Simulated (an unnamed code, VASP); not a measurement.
# Cross-check of TaP between VASP and the unnamed code

One calculation is typed for both programs; each brings its own data sets and cutoff. How far apart do they land?

Method: plane waves, with VASP 6.6.1 beside it; zone-centre phonons at LDA, in the unnamed code.

## Step 1: Starting point

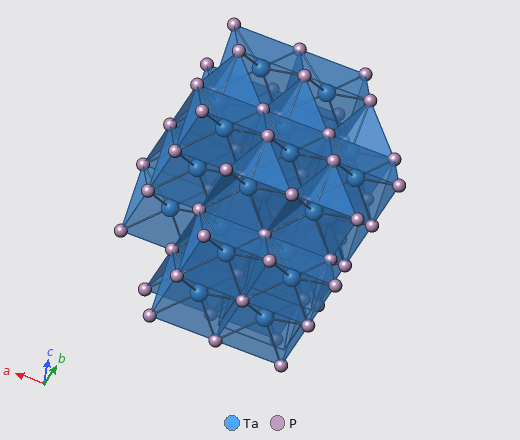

The starting structure, seen from a free direction (tantalum blue, phosphorus pink). 2×2×1 cells are drawn. This picture shows the conventional cell, with its axes. Some periodic images of atoms are drawn too.

Coordinates:

```
Ta P
1.0
    -1.64689    1.64689    5.61159
     1.64689   -1.64689    5.61159
     1.64689    1.64689   -5.61159
Ta P
2 2
Direct
  0.74935 0.74935 0.00000
  0.49935 0.99935 0.50000
  0.16665 0.16665 0.00000
  0.91665 0.41665 0.50000
```

## Step 2: VASP: zone-centre phonons, LDA

Second derivatives magnify differences that forces hide, and they need a tight electronic threshold.

Lines of VASP's logs that name or quote its potential files are left out.

Input file INCAR:

```
SYSTEM = TaP
PREC = Accurate
ENCUT = 450
EDIFF = 1E-08
NELM = 100
ISMEAR = 0
SIGMA = 0.05
LREAL = .FALSE.
ALGO = Normal
GGA = CA
NBANDS = 22
LASPH = .TRUE.
LORBIT = 11
LWAVE = .FALSE.
LCHARG = .FALSE.
KPAR = 8
IBRION = 8
ISIF = 2
```

Input file POSCAR:

```
TaP
1.0
   -1.6468944674      1.6468944674      5.6115875703
    1.6468944674     -1.6468944674      5.6115875703
    1.6468944674      1.6468944674     -5.6115875703
Ta P
2 2
Direct
    0.7493531206      0.7493531206      0.0000000000
    0.4993531206      0.9993531206      0.5000000000
    0.1666488694      0.1666488694      0.0000000000
    0.9166488694      0.4166488694      0.5000000000
```

Input file KPOINTS:

```
Automatic mesh
0
Gamma
14 14 14
0 0 0
```

The projector-augmented-wave data sets are Ta_pv and P (LDA family, release 64).

Started as:

```console
$ mpirun -np 8 vasp_std
```

Numbers of over 12 decimals in the logs are rounded to 6 here.

The program printed:

```text
[banner, memory and clock lines left out]
running    8 mpi-ranks, on    1 nodes
 distrk:  each k-point on    1 cores,    8 groups
 distr:  one band on    1 cores,    1 groups

 POSCAR found type information on POSCAR TaP
 POSCAR found :  2 types and       4 ions
|                                                                             |
|           W    W    AA    RRRRR   N    N  II  N    N   GGGG   !!!           |
|           W    W   A  A   R    R  NN   N  II  NN   N  G    G  !!!           |
|           W    W  A    A  R    R  N N  N  II  N N  N  G       !!!           |
|           W WW W  AAAAAA  RRRRR   N  N N  II  N  N N  G  GGG   !            |
|           WW  WW  A    A  R   R   N   NN  II  N   NN  G    G                |
|           W    W  A    A  R    R  N    N  II  N    N   GGGG   !!!           |
|                                                                             |
|     For optimal performance we recommend to set                             |
|       NCORE = 2 up to number-of-cores-per-socket                            |
|     NCORE specifies how many cores store one orbital (NPAR=cpu/NCORE).      |
|     This setting can greatly improve the performance of VASP for DFT.       |
|     The default, NCORE=1 might be grossly inefficient on modern             |
|     multi-core architectures or massively parallel machines. Do your        |
|     Unfortunately you need to use the default for GW and RPA                |
|     calculations (for HF NCORE is supported but not extensively tested      |
|     yet).                                                                   |
|                                                                             |

 LDA part: xc-table for (Slater(with rela. corr.)+CA(PZ))
 , standard interpolation
 POSCAR, INCAR and KPOINTS ok, starting setup
 FFT: planning ... GRIDC
 FFT: planning ... GRID_SOFT
 FFT: planning ... GRID
 WAVECAR not read
 entering main loop
       N       E                     dE             d eps       ncg     rms          rms(c)
DAV:   1     0.219636938582E+03    0.21964E+03   -0.15700E+04 10744   0.129E+03
DAV:   2    -0.343807159497E+02   -0.25402E+03   -0.24405E+03 12518   0.357E+02
DAV:   3    -0.437446687315E+02   -0.93640E+01   -0.91377E+01 13908   0.625E+01
DAV:   4    -0.438971398569E+02   -0.15247E+00   -0.15189E+00 13218   0.800E+00
DAV:   5    -0.439006665382E+02   -0.35267E-02   -0.35237E-02 13886   0.106E+00    0.268E+01
DAV:   6    -0.420163246232E+02    0.18843E+01   -0.57597E+00 13206   0.148E+01    0.121E+01
DAV:   7    -0.418992193426E+02    0.11711E+00   -0.50402E-01 14770   0.450E+00    0.349E+00
DAV:   8    -0.418789452589E+02    0.20274E-01   -0.40243E-02 13074   0.103E+00    0.254E-01
DAV:   9    -0.418785994118E+02    0.34585E-03   -0.27144E-03 13602   0.274E-01    0.135E-01
DAV:  10    -0.418785497490E+02    0.49663E-04   -0.31202E-04 12886   0.151E-01    0.253E-02
DAV:  11    -0.418785450251E+02    0.47239E-05   -0.16480E-05 13592   0.328E-02    0.160E-02
DAV:  12    -0.418785441745E+02    0.85058E-06   -0.47903E-06 13124   0.169E-02    0.318E-03
DAV:  13    -0.418785441436E+02    0.30907E-07   -0.24721E-07 13582   0.371E-03    0.896E-04
DAV:  14    -0.418785441445E+02   -0.90813E-09   -0.67806E-09  9022   0.640E-04
   1 F= -.41878544E+02 E0= -.41878287E+02  d E =-.513336E-03
 Linear response reoptimize wavefunctions to high precision
DAV:   1    -0.418785441437E+02    0.83310E-09   -0.35378E-09  9876   0.483E-04
DAV:   2    -0.418785441438E+02   -0.90040E-10   -0.57449E-10  8344   0.178E-04
 Linear response DOF=           6
 Linear response progress:
  Degree of freedom:   1/  6
       N       E                     dE             d eps       ncg     rms          rms(c)
RMM:   1    -0.146900178380E+00   -0.14690E+00    0.11979E+01 32915   0.237E+01
RMM:   2    -0.178878756453E+00   -0.31979E-01   -0.40783E-02 51706   0.144E+00    0.122E-01
RMM:   3    -0.178793646399E+00    0.85110E-04   -0.48346E-03 61016   0.265E-01    0.670E-02
RMM:   4    -0.178435435363E+00    0.35821E-03   -0.39390E-04 65723   0.996E-02    0.196E-02
RMM:   5    -0.178342907370E+00    0.92528E-04   -0.44724E-05 68105   0.242E-02    0.900E-03
RMM:   6    -0.178282727711E+00    0.60180E-04   -0.85518E-06 65441   0.925E-03    0.788E-04
RMM:   7    -0.178282746308E+00   -0.18597E-07   -0.41558E-06 68405   0.323E-03    0.431E-04
RMM:   8    -0.178283780894E+00   -0.10346E-05   -0.19558E-06 66816   0.141E-03    0.229E-04
RMM:   9    -0.178284557948E+00   -0.77705E-06   -0.12857E-06 66232   0.800E-04    0.941E-05
RMM:  10    -0.178284878408E+00   -0.32046E-06   -0.78025E-07 69198   0.450E-04    0.248E-05
RMM:  11    -0.178284984538E+00   -0.10613E-06   -0.44158E-07 70998   0.271E-04    0.115E-05
[...]
RMM:  14    -0.178285136766E+00    0.42126E-07   -0.18235E-07 63924   0.106E-04    0.386E-06
RMM:  15    -0.178285159629E+00   -0.22863E-07   -0.78591E-08 66540   0.826E-05    0.197E-06
RMM:  16    -0.178285175903E+00   -0.16274E-07   -0.97682E-08 71488   0.680E-05    0.137E-06
RMM:  17    -0.178285184017E+00   -0.81135E-08   -0.38712E-08 69621   0.590E-05    0.728E-07
 first order change of Fermi-energy  -0.14138E-04
 force on displaced ion       1 direction 1 : -17.852   0.000   0.000
 Linear response progress:
  Degree of freedom:   2/  6
[...]
Linear response progress:
  Degree of freedom:   3/  6
       N       E                     dE             d eps       ncg     rms          rms(c)
RMM:   1    -0.171452779420E+00   -0.17145E+00    0.13033E+01 18996   0.244E+01
RMM:   2    -0.205685869791E+00   -0.34233E-01   -0.47682E-02 29733   0.155E+00    0.148E-01
RMM:   3    -0.205370057711E+00    0.31581E-03   -0.64035E-03 35278   0.315E-01    0.858E-02
RMM:   4    -0.205109672616E+00    0.26039E-03   -0.69389E-04 38109   0.118E-01    0.525E-02
RMM:   5    -0.204881574533E+00    0.22810E-03   -0.19194E-04 37735   0.567E-02    0.227E-02
RMM:   6    -0.204829510266E+00    0.52064E-04   -0.28421E-05 38407   0.227E-02    0.135E-02
RMM:   7    -0.204765707893E+00    0.63802E-04   -0.17424E-05 39895   0.122E-02    0.259E-03
RMM:   8    -0.204764528259E+00    0.11796E-05   -0.83837E-06 35825   0.617E-03    0.899E-04
RMM:   9    -0.204761623523E+00    0.29047E-05   -0.11603E-06 38252   0.229E-03    0.312E-04
RMM:  10    -0.204761421288E+00    0.20224E-06   -0.18445E-06 40443   0.989E-04    0.162E-04
RMM:  11    -0.204761776638E+00   -0.35535E-06   -0.63883E-07 40967   0.461E-04    0.474E-05
RMM:  12    -0.204761911674E+00   -0.13504E-06   -0.45345E-07 38256   0.316E-04    0.270E-05
RMM:  13    -0.204761952173E+00   -0.40500E-07   -0.56037E-08 39027   0.188E-04    0.116E-05
RMM:  14    -0.204762024894E+00   -0.72720E-07   -0.98184E-08 41040   0.133E-04    0.417E-06
RMM:  15    -0.204762001512E+00    0.23381E-07    0.27718E-09 38525   0.982E-05    0.384E-06
RMM:  16    -0.204762017037E+00   -0.15525E-07   -0.41171E-08 40820   0.769E-05    0.320E-06
RMM:  17    -0.204761988729E+00    0.28309E-07    0.31375E-08 39510   0.667E-05    0.679E-06
RMM:  18    -0.204762042528E+00   -0.53799E-07   -0.38218E-09 38025   0.640E-05    0.120E-06
RMM:  19    -0.204762036111E+00    0.64163E-08    0.44838E-08 42551   0.534E-05    0.179E-06
 first order change of Fermi-energy  -0.72990E-01
 force on displaced ion       1 direction 3 :   0.000  -0.000 -19.139
 Linear response progress:
  Degree of freedom:   4/  6
       N       E                     dE             d eps       ncg     rms          rms(c)
RMM:   1    -0.483590788271E-01   -0.48359E-01    0.29537E-02 74302   0.137E+00
RMM:   2    -0.469989698487E-01    0.13601E-02   -0.24932E-03 55016   0.260E-01    0.116E-01
RMM:   3    -0.471802649468E-01   -0.18130E-03   -0.43006E-04 55588   0.101E-01    0.612E-02
RMM:   4    -0.474964288838E-01   -0.31616E-03   -0.20276E-04 57475   0.622E-02    0.174E-02
RMM:   5    -0.474858560376E-01    0.10573E-04   -0.18980E-05 58897   0.226E-02    0.471E-03
RMM:   6    -0.474943430774E-01   -0.84870E-05   -0.20798E-06 58099   0.616E-03    0.314E-03
RMM:   7    -0.474912377415E-01    0.31053E-05   -0.27668E-07 60996   0.231E-03    0.481E-04
RMM:   8    -0.474931911858E-01   -0.19534E-05   -0.89076E-08 62416   0.710E-04    0.278E-04
RMM:   9    -0.474936709466E-01   -0.47976E-06    0.35355E-08 62758   0.268E-04    0.459E-05
RMM:  10    -0.474935919793E-01    0.78967E-07    0.39171E-08 62629   0.805E-05    0.304E-05
RMM:  11    -0.474933996642E-01    0.19232E-06    0.93510E-10 63175   0.459E-05    0.114E-05
RMM:  12    -0.474934042934E-01   -0.46292E-08   -0.27254E-08 63945   0.244E-05    0.403E-06
 first order change of Fermi-energy   0.80570E-05
 force on displaced ion       3 direction 1 : -11.336  -0.000  -0.000
 Linear response progress:
  Degree of freedom:   5/  6
       N       E                     dE             d eps       ncg     rms          rms(c)
RMM:   1    -0.506397553074E-01   -0.50640E-01    0.36221E-02 73769   0.150E+00
RMM:   2    -0.497932686123E-01    0.84649E-03   -0.31779E-03 54724   0.302E-01    0.173E-01
RMM:   3    -0.499406418279E-01   -0.14737E-03   -0.93727E-04 55568   0.145E-01    0.844E-02
RMM:   4    -0.504246255681E-01   -0.48398E-03   -0.43887E-04 59531   0.906E-02    0.246E-02
RMM:   5    -0.503953254878E-01    0.29300E-04   -0.38886E-05 59304   0.327E-02    0.647E-03
RMM:   6    -0.504250837668E-01   -0.29758E-04   -0.52285E-06 57617   0.105E-02    0.449E-03
RMM:   7    -0.504202053703E-01    0.48784E-05   -0.42130E-07 61480   0.373E-03    0.893E-04
RMM:   8    -0.504191896280E-01    0.10157E-05   -0.11301E-07 58986   0.114E-03    0.557E-04
RMM:   9    -0.504207368130E-01   -0.15472E-05   -0.23561E-08 61323   0.427E-04    0.922E-05
RMM:  10    -0.504204350272E-01    0.30179E-06    0.17688E-08 63092   0.129E-04    0.645E-05
RMM:  11    -0.504202244558E-01    0.21057E-06   -0.24199E-08 63289   0.549E-05    0.399E-05
RMM:  12    -0.504201381478E-01    0.86308E-07   -0.30221E-08 62027   0.324E-05    0.466E-06
RMM:  13    -0.504201950987E-01   -0.56951E-07   -0.25070E-08 64948   0.222E-05    0.107E-05
RMM:  14    -0.504201838231E-01    0.11276E-07   -0.35457E-09 63506   0.164E-05    0.767E-07
RMM:  15    -0.504201783831E-01    0.54401E-08   -0.15006E-08 52873   0.147E-05    0.593E-07
 first order change of Fermi-energy   0.38407E-04
 force on displaced ion       3 direction 2 :   0.000 -15.021  -0.000
 Linear response progress:
  Degree of freedom:   6/  6
       N       E                     dE             d eps       ncg     rms          rms(c)
RMM:   1    -0.638075120684E-01   -0.63808E-01    0.58813E-02 45593   0.149E+00
RMM:   2    -0.615800576361E-01    0.22275E-02   -0.33122E-03 31421   0.328E-01    0.248E-01
RMM:   3    -0.615724362908E-01    0.76213E-05   -0.14365E-03 33558   0.181E-01    0.181E-01
RMM:   4    -0.615618715387E-01    0.10565E-04   -0.23967E-04 31989   0.781E-02    0.110E-01
RMM:   5    -0.617448622187E-01   -0.18299E-03   -0.60622E-05 33843   0.387E-02    0.865E-03
RMM:   6    -0.617239987307E-01    0.20863E-04   -0.66606E-06 32482   0.118E-02    0.482E-03
RMM:   7    -0.617097034371E-01    0.14295E-04   -0.10756E-06 35840   0.468E-03    0.149E-03
RMM:   8    -0.617122573495E-01   -0.25539E-05   -0.17376E-07 33993   0.138E-03    0.700E-04
RMM:   9    -0.617119810819E-01    0.27627E-06    0.10155E-07 36482   0.484E-04    0.137E-04
RMM:  10    -0.617121630724E-01   -0.18199E-06    0.13850E-08 34923   0.170E-04    0.638E-05
RMM:  11    -0.617122022099E-01   -0.39137E-07    0.20537E-08 37474   0.644E-05    0.129E-05
RMM:  12    -0.617121892648E-01    0.12945E-07    0.20079E-09 35651   0.295E-05    0.700E-06
RMM:  13    -0.617121829964E-01    0.62684E-08    0.77504E-09 37293   0.199E-05    0.139E-06
 first order change of Fermi-energy   0.74155E-01
 force on displaced ion       3 direction 3 :  -0.000  -0.000 -16.653
 Linear response finished
```

(Part 1 of 2 ends here.)

[Lines on the potential files, build, host, timing and source positions are cut from VASP's logs without a mark.]

[Logs are printed without paths, hosts, clocks, repeated set-up lines and the standing remarks that a program may print on its own settings, such as how far it seeks lower states.]

[Hosts, paths, dates, database ids (printed as entryN), source tags and the programs' standing remarks are cut or masked in the printed files.]
